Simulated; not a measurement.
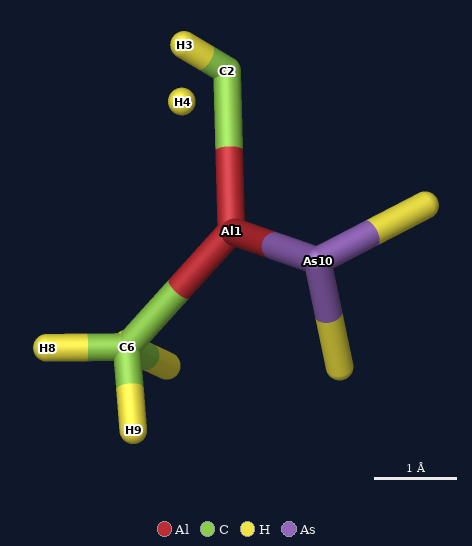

*The structure as given in the input (stick view, seen at a tilt; atoms are numbered from 1 in the order of the input). Sticks mark near contacts.*

**C2H8AlAs: single-point calculation**

The run: single-point calculation of C2H8AlAs (AlMe2(AsH2)). Method and program: RKS r2SCAN0/def2-SVP.

Some settings of this run were made unusual or wrong on purpose. The geometry was changed on purpose from one at this level: PBE-D4/def2-SVP. Figures and captions count atoms from 1; the log counts them from 0 in places.

## The input
```yaml
crystal:
  periodic: [false, false, false]
  atoms:
    - {symbol: Al, position_ang: [0.021430, -0.203030, 0.010403]}
    - {symbol: C, position_ang: [2.057234, -0.108758, 0.401171]}
    - {symbol: H, position_ang: [2.153313, 0.051191, 1.044774]}
    - {symbol: H, position_ang: [2.224974, 1.255693, -0.278306]}
    - {symbol: H, position_ang: [-1.108743, 1.423515, -0.127547]}
    - {symbol: C, position_ang: [-1.158743, 1.423515, -0.127547]}
    - {symbol: H, position_ang: [-0.844157, 1.787875, -1.233479]}
    - {symbol: H, position_ang: [-1.340893, 2.089144, 0.570165]}
    - {symbol: H, position_ang: [-2.233735, 1.294794, -0.325197]}
    - {symbol: As, position_ang: [-1.207385, -2.494331, 0.765843]}
    - {symbol: H, position_ang: [-1.864491, -1.745022, -0.641997]}
    - {symbol: H, position_ang: [-0.108561, -3.135174, -0.294940]}
basis:
  gaussian: {orbitals: def2-SVP}
hamiltonian: {xc: {name: r2SCAN0}}
output: {forces: true}
```

Launched with:
```bash
dft run in.yaml --threads 4 --pin off --events-out ev --progress --plain --max-ram 3916MiB
```

## The program's output
```
Functional definition: r2SCAN0
  name "r2SCAN0"
  cite "Bursch, Neugebauer, Ehlert & Grimme, J. Chem. Phys. 156, 134105 (2022) doi:10.1063/5.0086040"
  cite "Furness, Kaplan, Ning, Perdew & Sun, J. Phys. Chem. Lett. 11, 8208 (2020) doi:10.1021/acs.jpclett.0c02405"
  cite "Furness, Kaplan, Ning, Perdew & Sun, J. Phys. Chem. Lett. 11, 9248 (2020) doi:10.1021/acs.jpclett.0c03077"
  parent r2scan
  parameter a = 0.25
  parameter k0 = 0.174
  parameter k1 = 0.065
  parameter a1 = 4.9479
  exchange = (1 - a)*r2scan_x(k0 = k0, k1 = k1, a1 = a1) + a*exact_x
  correlation = r2scan_c
1179 factors; integrals over basis functions are off by at most 1.2e-3 eV
mean field evaluation 1: about -68234.1259 eV, gradient 1.2e2 eV
mean field evaluation 2: about -68144.1770 eV, gradient 1.6e2 eV
mean field evaluation 4: about -68267.3501 eV, gradient 1.5e1 eV
mean field evaluation 8: about -68268.1936 eV, gradient 2.5e-1 eV
mean field evaluation 16: about -68267.6125 eV, gradient 6.9e-3 eV
mean field -68267.61248045 eV, -2508.7884852067 hartree, gradient 4.8e-5 eV, S^2 0.000000; 0 other end points of the search recorded, 0 dependent functions left out
the calculation of the forces begins
reference -68267.61249004 eV, -2508.7884855593 hartree; 33, 33 occupied and 85, 85 virtual orbitals, 1179 factors
Total energy: -68267.61249004 eV, -2508.7884855593 hartree
Atom 0 at     0.021430    -0.203030     0.010403 Å, force     3.066969    -1.299255     3.074498 eV/Å
Atom 1 at     2.057234    -0.108758     0.401171 Å, force   -11.099566   -10.536253   -61.432780 eV/Å
Atom 2 at     2.153313     0.051191     1.044774 Å, force     8.601342    14.353923    58.307092 eV/Å
Atom 3 at     2.224974     1.255693    -0.278306 Å, force    -0.285698    -3.584015     1.786713 eV/Å
Atom 4 at    -1.108743     1.423515    -0.127547 Å, force 33230.311410    -2.772902     2.312731 eV/Å
Atom 5 at    -1.158743     1.423515    -0.127547 Å, force -33233.051223     0.621859    -9.719269 eV/Å
Atom 6 at    -0.844157     1.787875    -1.233479 Å, force    -0.885603    -0.112413     4.538704 eV/Å
Atom 7 at    -1.340893     2.089144     0.570165 Å, force     1.137397     2.767978     1.932619 eV/Å
Atom 8 at    -2.233735     1.294794    -0.325197 Å, force     2.214903    -0.729216     0.155212 eV/Å
Atom 9 at    -1.207385    -2.494331     0.765843 Å, force     0.837654     1.654168    -3.703623 eV/Å
Atom 10 at    -1.864491    -1.745022    -0.641997 Å, force     0.295366    -1.005729     1.429863 eV/Å
Atom 11 at    -0.108561    -3.135174    -0.294940 Å, force    -1.142949     0.641855     1.318239 eV/Å
Dipole moment:    -1.675730     1.204327    -0.434877 e Å
```

## What the run reported

- outcome: converged
- total energy: −68267.6125 eV
- SCF solution under orbital rotations: stable
- largest force (length of the vector): 33233.053 eV/Å
- dipole moment: 10.13 D
- hardware: 4 threads of Arm Neoverse V2, 95 GiB of memory available, shared host
- wall time: 3.9 s (CPU time 14 s)
- peak memory: 0.28 GiB

## Diagnosis

This input holds a deliberate fault: two atoms are placed far too close. The run converged all the same; its numbers are those of the faulty input and shouldn't be used.
